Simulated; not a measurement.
# BeSe (F-43m): from the cell to its phonons, part 2 of 3

Aim: the vibrations of BeSe (F-43m), their spectra, and whether the structure is stable.

DFT LDA, scalar-relativistic, plane waves, PAW; PAW set soft_1.

So far. Step 3 (Tight relaxation): The forces vanish by symmetry and the pressure is 0.001 GPa, within the tolerances set. The cell now holds 16.40 Å³/atom. The relaxed cell has a = 5.081 Å (conventional setting).

The database entry behind the starting cell differs from later determinations by our own check (about 1.3 % short), so it need not match the best structure at ambient conditions.

## Step 4: Zone-centre response

The zone centre comes first: it holds the modes that light can see, as far as symmetry allows. The response to a homogeneous field gives the Born charges and the dielectric tensor.

input.yaml reads:

```yaml
crystal:
  lattice:
    - [0.0, 2.5406215856, 2.5406215856]
    - [2.5406215856, 0.0, 2.5406215856]
    - [2.5406215856, 2.5406215856, 0.0]
  atoms:
    - { symbol: Be, position: [0.0, 0.0, 0.0] }
    - { symbol: Se, position: [0.25, 0.25, 0.25] }
kpoints:
  mp_grid: { grid: [12, 12, 12] }
hamiltonian:
  xc: lda
  pseudopotentials: { kind: paw, paw: { folder: soft_1 }, xc_functional: pbe }
scf:
  occupations: { method: fixed }
output:
  eigenvalues: true
phonons:
  method: dfpt
  dielectric: true
  rigid_motions: translations
```

Launch:

```sh
> dft run input.yaml --threads 4 --pin off --max-ram 10240MiB --backend cpu --events-out ev --progress --plain --runs-dir out
```

Numbers of over 12 decimals in the logs are rounded to 6 here.

The log of the run:

```text
[...]
Crystal: 2 atoms, lattice volume = 32.798 Å³
Basis set: ecut = 420 eV, 645 PW (Γ), exchange–correlation on 50×50×50 points (8 copies of the dense FFT grid, shifted against one another)
Bands: 13, of which v1, the nominal top of the filled ones, is band 9 counted from 1 (8 counted from 0)
Symmetry: 24 space group operations
k-points: 280 of 1728 (irreducible under 4 space group operations, time reversal used)
[...]
SCF iter   1: F=—  HF=-5473.330000 eV  |F-HF|=—  |Δ(HF+E_count)|=         —  Δρ=3.93e-2  dr2=5.13e-1  ethr=3.10e-3  ⟨swp⟩=4.7  Hψ=18899  notcnv=0  defer=474
[...]
SCF iter   8: F=-5473.142735 eV  HF=-5473.142735 eV  |F-HF|=5.46e-12  |Δ(HF+E_count)|=  4.29e-10  Δρ=2.12e-7  dr2=8.88e-12  ethr=1.00e-12  ⟨swp⟩=6.9  Hψ=20312  notcnv=0
SCF 1 converged in 8 iterations: F = -5473.142735 eV  dr2 = 8.88e-12
[...]
NSCF: frozen V_eff on 1 k-points
DFPT response loops at Γ: preconditioner auto → none (the input reference at scf.mixing.eps_inf says where Resta's filter doesn't serve); β = 0.50; Broyden in place of MSR1
── the response to a field inside a basis, on 12×12×12 k-points: an SCF that follows is theirs, and a resumed run solves both again ──
Bands: 10, of which v1, the nominal top of the filled ones, is band 9 counted from 1 (8 counted from 0)
k-points: 182 of 1728 (irreducible under 6 space group operations, time reversal used)
[...]
Eigensolver: Dense (182 Hₖ)
SCF iter   1: F=—  HF=-5473.141802 eV  |F-HF|=—  |Δ(HF+E_count)|=         —  Δρ=1.05e-4  dr2=7.88e-7  ethr=1.00e-1
[...]
SCF iter   3: F=-5473.141802 eV  HF=-5473.141802 eV  |F-HF|=1.51e-8  |Δ(HF+E_count)|=   1.56e-7  Δρ=1.40e-5  dr2=2.75e-8  ethr=1.63e-9
SCF 1 converged in 3 iterations: F = -5473.141802 eV  dr2 = 2.75e-8
[...]
SCF converged after 8 iterations
Free energy (F): -5473.142735 eV
[...]
Internal energy: -5473.142735 eV  (E = F + TS)
E sigma→0 (E₀):  -5473.142735 eV
Fermi energy:    6.906950 eV
[...]
--- Band table (eV; the first three rows and the last of 280) ---
  k-point 0: bands = [... 5 lower, -7.1727, 6.9070, 6.9070, 6.9070, 11.3435, 11.8601, 11.8601, 11.8601]
  k-point 1: bands = [... 5 lower, -7.1004, 6.2035, 6.7997, 6.7997, 11.4613, 12.0367, 12.0367, 12.4643]
  k-point 2: bands = [... 5 lower, -6.8915, 4.8039, 6.5409, 6.5409, 11.4554, 12.4396, 12.4396, 13.8993]
  k-point 279: bands = [... 5 lower, -5.2242, 2.3928, 2.8742, 3.4071, 12.9764, 14.0368, 14.1807, 15.1466]
--- Phonons (Γ-DFPT): 2 representative perturbations + reference, on 280 of 1728 k-points (Σ response iterations 6) ---
  k mesh reduced under 4 symmetry operations, with k and −k counted as one. Each operation leaves every solved perturbation unchanged. A smaller set is not considered because the run solves the response to a homogeneous field
  ASR residual: 2.093e-4 → 0.000e0 eV/Å²; symmetrization residual: 3.228e-7 eV/Å²
  ASR residual per site (eV/Å²): 1.42e-5 2.09e-4
  Γ frequencies (cm⁻¹): 0.00 0.00 0.00 521.99 521.99 521.99
  ε∞ (high-frequency dielectric tensor):
        6.113964     0.000000     0.000000
        0.000000     6.113964     0.000000
        0.000000     0.000000     6.113964
  ε⁰ (static dielectric tensor: ions relaxed, cell fixed):
        7.613307     0.000000     0.000000
        0.000000     7.613307     0.000000
        0.000000     0.000000     7.613307
  ε⁰ − ε∞ (ionic part):
        1.499343    -0.000000     0.000000
       -0.000000     1.499343     0.000000
        0.000000     0.000000     1.499343
  softest optical mode at Γ: 521.99 cm⁻¹; the repairs (sum rule, projections) moved no ω² at Γ by more than (0.88 cm⁻¹)²
  Born effective charges Z* (e; rows j = field, columns β = displacement):
    site 0:
         1.48415   -0.00000    0.00000
        -0.00000    1.48415    0.00000
         0.00000   -0.00000    1.48415
    site 1:
        -1.48415    0.00000   -0.00000
         0.00000   -1.48415   -0.00000
        -0.00000    0.00000   -1.48415
  Z* charge neutrality: 1.954e-4 e pre-enforcement
  solved inside a basis spanned on kpoints, on 12×12×12 k-points, its susceptibility summed on 16×16×16: ε∞ is read to err by 1.6e-2, Z* by 1.7e-2 e (field_mesh: kpoints solves on kpoints); Z* is corrected for what the basis lacks
  optical modes at Γ without the LO–TO term, one row a degenerate level:
      ω (cm⁻¹)  modes    IR ((D/Å)²/amu)
        521.99      3            18.8469
  optical modes at Γ + LO–TO along q̂ = [1.0000, 0.0000, 0.0000]:
      ω (cm⁻¹)  modes    IR ((D/Å)²/amu)
        521.99      2            12.5646
        582.49      1             6.2823
  optical modes at Γ + LO–TO along q̂ = [0.0000, 1.0000, 0.0000]:
      ω (cm⁻¹)  modes    IR ((D/Å)²/amu)
        521.99      2            12.5646
        582.49      1             6.2823
  optical modes at Γ + LO–TO along q̂ = [0.0000, 0.0000, 1.0000]:
      ω (cm⁻¹)  modes    IR ((D/Å)²/amu)
        521.99      2            12.5646
        582.49      1             6.2823
```

Run time: 18 s. Hardware: 4 threads of AMD EPYC 7R13 (Zen 3), shared host; peak memory 0.78 GiB; 67 s of CPU time.

In the SCF lines HF is the Harris–Foulkes energy and dr2 the Hartree energy of the density residual, in eV; the loop may stop once dr2 is under the threshold and the program's other checks hold. Hψ counts applications of the Hamiltonian.

This step gave:

```yaml
sum_rule_residual_before_enforcement: 2.09e-4 eV/Å²
miss_of_the_charge_sum_rule: 1.95e-4 e
estimated_error_of_the_dielectric_tensor: 0.01587
estimated_error_of_the_born_charges: 0.01663 e
point_group: -43m
highest_optical_mode_at_the_zone_centre_no_lo_to_term: 522.0 cm⁻¹
lowest_optical_zone_centre_mode: 522.0 cm⁻¹
mean_high_frequency_dielectric_constant: 6.114
largest_born_charge_third_of_the_trace: 1.484 e
mean_static_dielectric_constant: 7.613
top_of_the_zone_centre_spectrum_with_the_field: 582.5 cm⁻¹
```

Without the LO-TO term. Patterns of degenerate modes are one choice out of their space. The modes at Γ (shares of kinetic energy by element, %):

| mode | frequency (cm⁻¹) | symmetry | Be % | Se % |
| --- | --- | --- | --- | --- |
| 1 | 0.0 | acoustic | 10 | 90 |
| 2 | 0.0 | acoustic | 10 | 90 |
| 3 | 0.0 | acoustic | 10 | 90 |
| 4 | 522.0 | T2 | 90 | 10 |
| 5 | 522.0 | T2 | 90 | 10 |
| 6 | 522.0 | T2 | 90 | 10 |

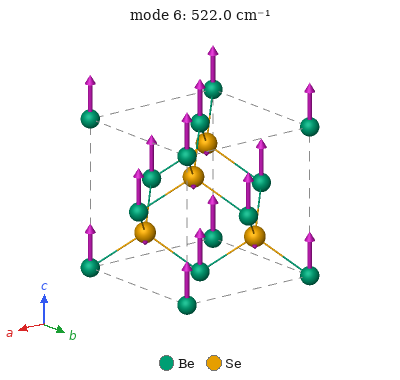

Displacement patterns of mode 6 at Γ; arrows are exaggerated. Bonds to atoms that aren't drawn are left out. Some periodic images of atoms are drawn too.

Optical modes at the zone centre, without and with the macroscopic field of the longitudinal modes; each column is sorted by frequency, so a row need not hold one and the same mode. Modes with and without the field, by row:

| rank among optical modes | no field (cm⁻¹) | q along (1, 0, 0) (cm⁻¹) |
| --- | --- | --- |
| 1 | 522 | 522 |
| 2 | 522 | 522 |
| 3 | 522 | 582.5 |

Born charge (rows field, columns displacement) (e), principal values of the symmetric part by kind of site:

| atom | atoms with these values | low | middle | high | mean |
| --- | --- | --- | --- | --- | --- |
| Be1 | 1 | 1.48 | 1.48 | 1.48 | 1.48 |
| Se2 | 1 | -1.48 | -1.48 | -1.48 | -1.48 |

In full for Be1:

```
1.48 0.00 0.00
0.00 1.48 0.00
0.00 0.00 1.48
```

High-frequency dielectric tensor:

```
6.11 0.00 0.00
0.00 6.11 0.00
0.00 0.00 6.11
```

Static dielectric tensor (ions relaxed, fixed cell):

```
7.61 0.00 0.00
0.00 7.61 0.00
0.00 0.00 7.61
```

Transverse modes. Lines of the infrared spectrum (strongest = 100):

| position (cm⁻¹) | label | relative intensity |
| --- | --- | --- |
| 522 | T2 | 100 |

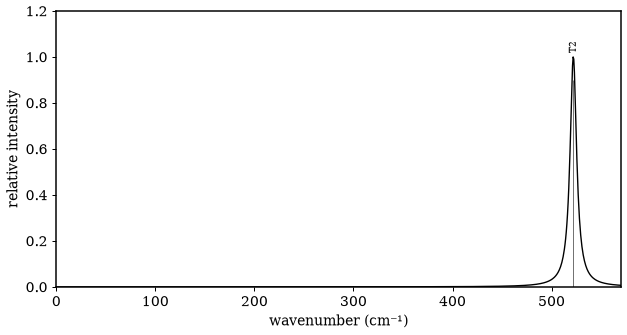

The infrared spectrum, broadened with Lorentzians of width 8 cm⁻¹; bars mark the lines.

Before it was imposed, the acoustic sum rule was missed by 2.1e-4 eV/Å² and the charge sum rule by 2.0e-4 e. Small misses are needed for a sound result but don't prove that mesh and cutoff are converged. The lowest optical mode is real, 522 cm⁻¹.

## Step 5: Response at finite wavevector

Stability and thermal properties need the whole zone. Linear response on a 4×4×4 q mesh gives force constants as far as a supercell of that size would, and the tensors from the zone-centre run are typed in so that the long-range dipole term is interpolated apart.

input.yaml, the sections that differ from step 4:

```yaml
phonons:
  method: dfpt
  qmesh: [4, 4, 4]
  temperatures: { t_max: 1000, t_step: 50 }
  qpath:
    path:
      - [[0.0, 0.0, 0.0], [-0.5, -0.5, 0.0], [-0.375, -0.375, 0.25]]
      - [[-0.375, 0.0, 0.375], [0.0, 0.0, 0.0], [0.0, 0.0, 0.5], [-0.5, -0.25, 0.25], [-0.5, -0.5, 0.0]]
    npoints: 10
  non_analytic_term:
    high_frequency_dielectric_tensor: [[6.114, 0.0, 0.0], [0.0, 6.114, 0.0], [0.0, 0.0, 6.114]]
    born_effective_charges:
      - { species: Be, tensor: [[1.4841, 0.0, 0.0], [0.0, 1.4841, 0.0], [0.0, 0.0, 1.4841]] }
      - { species: Se, tensor: [[-1.4841, 0.0, 0.0], [0.0, -1.4841, 0.0], [0.0, 0.0, -1.4841]] }
    source: "zone-centre run at this cell"
# crystal, kpoints, hamiltonian, scf, output: as in step 4
```

The log of the run:

```text
Warning: phonons: the dynamical matrix that this run interpolates holds no multipole term above the dipole-dipole one, and a site of this crystal is no centre of inversion, so its interpolated transverse optical and acoustic branches and sound speeds can stay off near Gamma, and the density of states and the thermodynamics with them. What a run solves at a wave vector of phonons.qpoints, Gamma apart, where the deck admits one, is free of this, and under fd what a larger phonons.supercell samples
[...]
Crystal: 2 atoms, lattice volume = 32.798 Å³
Basis set: ecut = 420 eV, 645 PW (Γ), exchange–correlation on 50×50×50 points (8 copies of the dense FFT grid, shifted against one another)
Bands: 13, of which v1, the nominal top of the filled ones, is band 9 counted from 1 (8 counted from 0)
Symmetry: 24 space group operations
k-points: 72 of 1728 (time reversal used)
[...]
SCF iter   1: F=—  HF=-5473.329997 eV  |F-HF|=—  |Δ(HF+E_count)|=         —  Δρ=3.93e-2  dr2=5.13e-1  ethr=3.10e-3  ⟨swp⟩=4.8  Hψ=4868  notcnv=0  defer=115
[...]
SCF iter   8: F=-5473.142735 eV  HF=-5473.142735 eV  |F-HF|=7.28e-12  |Δ(HF+E_count)|=  4.28e-10  Δρ=2.13e-7  dr2=8.91e-12  ethr=1.00e-12  ⟨swp⟩=4.9  Hψ=5672  notcnv=0
SCF 1 converged in 8 iterations: F = -5473.142735 eV  dr2 = 8.91e-12
[...]
DFPT response loops at q = (0, 0, 0) (fractional): preconditioner auto → none (the input reference at scf.mixing.eps_inf says where Resta's filter doesn't serve); β = 0.50; Broyden in place of MSR1
[...]
SCF converged after 8 iterations
Free energy (F): -5473.142735 eV
[...]
Internal energy: -5473.142735 eV  (E = F + TS)
E sigma→0 (E₀):  -5473.142735 eV
Fermi energy:    6.906950 eV
[...]
--- Band table (eV; the first three rows and the last of 72) ---
  k-point 0: bands = [... 5 lower, -7.1727, 6.9070, 6.9070, 6.9070, 11.3435, 11.8601, 11.8601, 11.8601]
  k-point 1: bands = [... 5 lower, -7.1004, 6.2035, 6.7997, 6.7997, 11.4613, 12.0367, 12.0367, 12.4643]
  k-point 2: bands = [... 5 lower, -6.8915, 4.8039, 6.5409, 6.5409, 11.4554, 12.4396, 12.4396, 13.8993]
  k-point 71: bands = [... 5 lower, -5.2242, 2.3928, 2.8742, 3.4071, 12.9764, 14.0368, 14.1807, 15.1466]
--- Phonons (Γ-DFPT): 2 representative perturbations + reference (Σ response iterations 6) ---
  ASR residual: 2.105e-4 → 0.000e0 eV/Å²; symmetrization residual: 5.066e-7 eV/Å²
  ASR residual per site (eV/Å²): 1.48e-5 2.10e-4
  Γ frequencies (cm⁻¹): 0.00 0.00 0.00 521.99 521.99 521.99
--- Phonons (arbitrary-q DFPT): 8 irreducible q on the 4×4×4 mesh ---
  q = [0.0000, 0.0000, 0.0000] (star 1, of the zone-centre solve; hermiticity 1.25e-7, symmetrization 5.99e-13): -0.00 0.00 0.00 521.99 521.99 521.99
  q = [0.0000, 0.0000, 0.2500] (star 8, 2 solved perturbations on 936 of 1728 k-point pairs; hermiticity 4.86e-8, symmetrization 1.17e-12): 77.54 77.54 159.95 512.26 512.26 580.50
[...]
q = [0.0000, 0.2500, 0.2500] (star 6, 4 solved perturbations in 1608 linear systems a pass and spin channel, the states on 510 of 1728 k-point pairs; hermiticity 6.32e-8, symmetrization 2.99e-13): 107.55 107.55 161.89 494.49 494.49 599.10
[...]
sum rule: each row above includes the acoustic sum rule's correction from the zone centre's row sums; it moved no ω² by more than (0.85 cm⁻¹)²
  mesh force constants: q→R imaginary residual 1.41e-18; ASR residual 2.105e-4 → 0.000e0 eV/Å²; symmetrization residual 7.105e-15 eV/Å²
  interpolated dispersion: 63 rows × 6 modes
  density of states and harmonic sums: on the 24×24×24 q-mesh, interpolated from the force constants of a 4×4×4 supercell (with the dipole–dipole term of supplied tensors)
  largest difference from the sums on the solved wave vectors: F 1.04e-2 eV, S 1.45e-5 and C_V 4.01e-6 eV/K
  zero-point energy: 0.125174 eV/cell   skipped modes (ω ≤ 0): 3   left out of the sums: 3.62e-5 of the cell's modes: C_V's classical limit lies that fraction below 3 k_B per atom; for a crystal, a wire or a layer, F and S can be off by more, and a phonons.interpolated_qmesh denser along its periods is the remedy for the sampling
```

Run time: 1.8 min. Hardware: 4 threads; peak memory 1.9 GiB; 6.5 min of CPU time.

Numbers from this step:

* sum-rule residual before enforcement: 2.10e-4 eV/Å²
* lowest frequency on the path: 0 cm⁻¹
* highest frequency on the path or at a solved wavevector: 622.1 cm⁻¹
* mean frequency: 336.5 cm⁻¹
* Debye temperature (second moment): 719 K
* logarithmic mean frequency: 272.8 cm⁻¹
* lowest mode on the q mesh (acoustic modes at Γ apart): 77.54 cm⁻¹
* zero-point energy per atom: 62.59 meV
* heat capacity at 300 K: 19.48 J/(mol atoms K)
* vibrational entropy at 300 K: 21.37 J/(mol atoms K)
* edges of the widest gap between branches, on path and mesh: 223.5, 479.2 cm⁻¹

Frequencies (cm⁻¹) solved at each irreducible wavevector; negative means imaginary. Frequencies by wavevector, by row:

| q in reciprocal lattice units | star | mode 1 | mode 2 | mode 3 | mode 4 | mode 5 | mode 6 |
| --- | --- | --- | --- | --- | --- | --- | --- |
| 0 0 0 | 1 | 0 | 0 | 0 | 522 | 522 | 522 |
| 0 0 0.25 | 8 | 77.5 | 77.5 | 159.9 | 512.3 | 512.3 | 580.5 |
| 0 0 -0.5 | 4 | 99.2 | 99.2 | 222 | 510.2 | 510.2 | 579.8 |
| 0 0.25 0.25 | 6 | 107.5 | 107.5 | 161.9 | 494.5 | 494.5 | 599.1 |
| 0 0.25 -0.5 | 24 | 125.6 | 159.7 | 204.8 | 490.7 | 498.1 | 573 |
| 0 0.25 -0.25 | 12 | 111.9 | 157.8 | 189.9 | 501.8 | 510 | 551.8 |
| 0 -0.5 -0.5 | 3 | 139.1 | 139.1 | 223.5 | 479.2 | 479.2 | 622 |
| 0.25 -0.5 -0.25 | 6 | 163.6 | 174.7 | 198.3 | 480.2 | 515.6 | 543.8 |

Interpolated from a 4×4×4 q mesh, with the LO-TO term (at Γ the limit along the path; where Γ stands inside the path, tables give the limit on arrival). Phonon branches along the path, in cm⁻¹:

| point | branch 1 | branch 2 | branch 3 | branch 4 | branch 5 | branch 6 |
| --- | --- | --- | --- | --- | --- | --- |
| Γ | 0 | 0 | 0 | 522 | 522 | 582 |
| X | 139 | 139 | 224 | 479 | 479 | 622 |
| U | 134 | 178 | 207 | 487 | 487 | 576 |
| jump to K | 134 | 178 | 207 | 487 | 487 | 576 |
| Γ | 0 | 0 | 0 | 522 | 522 | 582 |
| L | 99 | 99 | 222 | 510 | 510 | 580 |
| W | 164 | 175 | 198 | 480 | 516 | 544 |
| X | 139 | 139 | 224 | 479 | 479 | 622 |

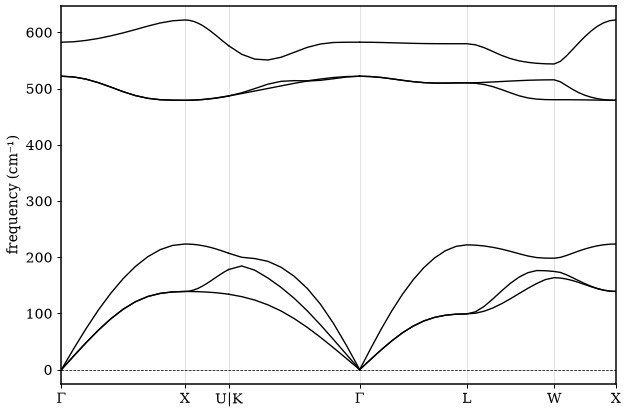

Phonon branches along the path.

The phonon density of states has structure finer than the step of the table below, so its rows give means over 25 cm⁻¹, whole bins alone (the curve runs from 2.5 to 622 cm⁻¹). Peaks (cm⁻¹: height): 137.5: 0.0348, 202.5: 0.0408, 482.5: 0.0552, 512.5: 0.0969, 577.5: 0.0257.

Tetrahedra on a 24×24×24 mesh, mean over bins of 5 cm-1. Interpolated from a 4×4×4 q mesh. The phonon density of states by wavenumber; means over each step:

| wavenumber (cm⁻¹) | phonon density of states (1/cm⁻¹/cell) |
| --- | --- |
| 25 | 4.3e-4 |
| 50 | 0.00185 |
| 75 | 0.00514 |
| 100 | 0.0166 |
| 125 | 0.0274 |
| 150 | 0.0238 |
| 175 | 0.0150 |
| 200 | 0.0247 |
| 225 | 0.00502 |
| 250 | 0 |
| 275 | 0 |
| 300 | 0 |
| 325 | 0 |
| 350 | 0 |
| 375 | 0 |
| 400 | 0 |
| 425 | 0 |
| 450 | 0 |
| 475 | 0.0165 |
| 500 | 0.0513 |
| 525 | 0.0122 |
| 550 | 0.0121 |
| 575 | 0.0214 |
| 600 | 0.00586 |

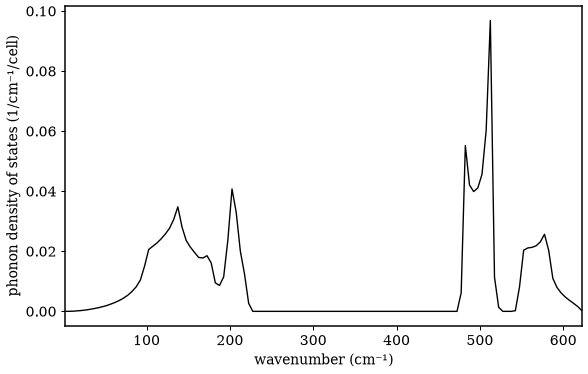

Phonon density of states, plotted against wavenumber.

The partial phonon density of states has structure finer than the step of the table below, so its rows give means over 50 cm⁻¹, whole bins alone (the curve runs from -10 to 650 cm⁻¹). Peaks (cm⁻¹: height): Be 509.1: 0.0601, 575.6: 0.0226; Se 135.3: 0.0289, 201.8: 0.0317, 509.1: 0.00501.

Phonopy on the run's constants, 19x19x19 mesh, Gaussian sigma 4.7 cm-1. Interpolated from a 4×4×4 q mesh. Table of partial phonon density of states by wavenumber; means over each step; values in 1/cm⁻¹/cell:

| wavenumber (cm⁻¹) | Be | Se |
| --- | --- | --- |
| 50 | 2.1e-4 | 0.00192 |
| 100 | 0.00135 | 0.0147 |
| 150 | 0.00162 | 0.0220 |
| 200 | 3.7e-4 | 0.0175 |
| 250 | 1.1e-6 | 2.1e-4 |
| 300 | 0 | 0 |
| 350 | 0 | 0 |
| 400 | 0 | 0 |
| 450 | 6.3e-4 | 5.4e-5 |
| 500 | 0.0361 | 0.00302 |
| 550 | 0.0116 | 2.2e-4 |
| 600 | 0.00808 | 2.6e-4 |

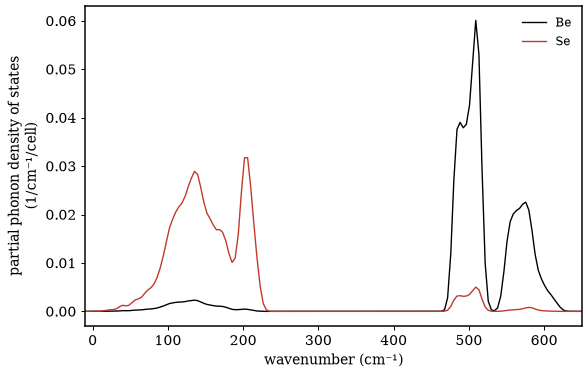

Partial phonon density of states, plotted against wavenumber.

Second derivatives of the energy by pair, one row for each kind of neighbour of each atom listed. Each entry sums the pair over the periodic images of the supercell that the q mesh stands for, and in a polar crystal it holds the long-range dipole part too. Force constants by pair, by row:

| atom | neighbour | distance (Å) | third of the trace (eV/Å²) | along the pair's line (eV/Å²) |
| --- | --- | --- | --- | --- |
| Be1 | itself | 0 | 8.661 | – |
| Be1 | Se | 2.2 | -2.107 | -4.691 |
| Be1 | Be | 3.593 | 0.006 | -0.4666 |
| Be1 | Se | 4.213 | -0.0066 | 0.0832 |
| Be1 | Be | 5.081 | -0.0118 | -0.057 |
| Be1 | Se | 5.537 | 0.0096 | 0.1271 |
| Be1 | Be | 6.223 | -0.0226 | -0.0671 |
| Be1 | Se | 6.601 | 0.008 | 0.0252 |
| Be1 | Se | 6.601 | 0.0016 | 0.0205 |
| Se2 | itself | 0 | 11.12 | – |
| Se2 | Be | 2.2 | -2.107 | -4.691 |
| Se2 | Se | 3.593 | -0.2107 | -0.8645 |
| Se2 | Be | 4.213 | -0.0066 | 0.0832 |
| Se2 | Se | 5.081 | 4.00e-4 | -0.0228 |
| Se2 | Be | 5.537 | 0.0096 | 0.1271 |
| Se2 | Se | 6.223 | -0.0055 | -0.0288 |
| Se2 | Be | 6.601 | 0.008 | 0.0252 |
| Se2 | Be | 6.601 | 0.0016 | 0.0205 |

Harmonic thermodynamic functions per atom, from the density of states. Interpolated from a 4×4×4 q mesh. Thermodynamic functions, by row:

| T (K) | F_vib (meV/atom) | S (J/mol-atom/K) | C_V (J/mol-atom/K) |
| --- | --- | --- | --- |
| 0 | 62.59 | 0 | 0 |
| 50 | 62.39 | 1.461 | 3.724 |
| 100 | 60.53 | 5.832 | 8.977 |
| 200 | 50.03 | 14.23 | 15.58 |
| 300 | 31.47 | 21.37 | 19.48 |
| 400 | 6.17 | 27.28 | 21.5 |
| 500 | -24.73 | 32.21 | 22.62 |
| 600 | -60.34 | 36.4 | 23.28 |
| 700 | -99.98 | 40.02 | 23.7 |
| 800 | -143.1 | 43.2 | 23.98 |
| 900 | -189.4 | 46.04 | 24.17 |
| 1000 | -238.5 | 48.59 | 24.31 |

Harmonic mean-square displacement, third of the trace. Interpolated from a 4×4×4 q mesh. Mean square displacements, by row:

| T (K) | Be1 U_eq (Å²) | Se2 U_eq (Å²) |
| --- | --- | --- |
| 0 | 0.00431 | 0.00151 |
| 100 | 0.00494 | 0.00228 |
| 300 | 0.008 | 0.00561 |
| 600 | 0.014 | 0.01096 |

Symmetry leaves 8 wavevectors to solve. The lowest mode among them, the acoustic zeros apart, lies at q = (0, 0, 0.25) and is real, 77.5 cm⁻¹.

(Part 2 of 3 ends here.)

[Logs are printed without paths, hosts, clocks, repeated set-up lines and the standing remarks that a program may print on its own settings, such as how far it seeks lower states.]

[Hosts, paths, dates, database ids (printed as entryN), source tags and the programs' standing remarks are cut or masked in the printed files.]
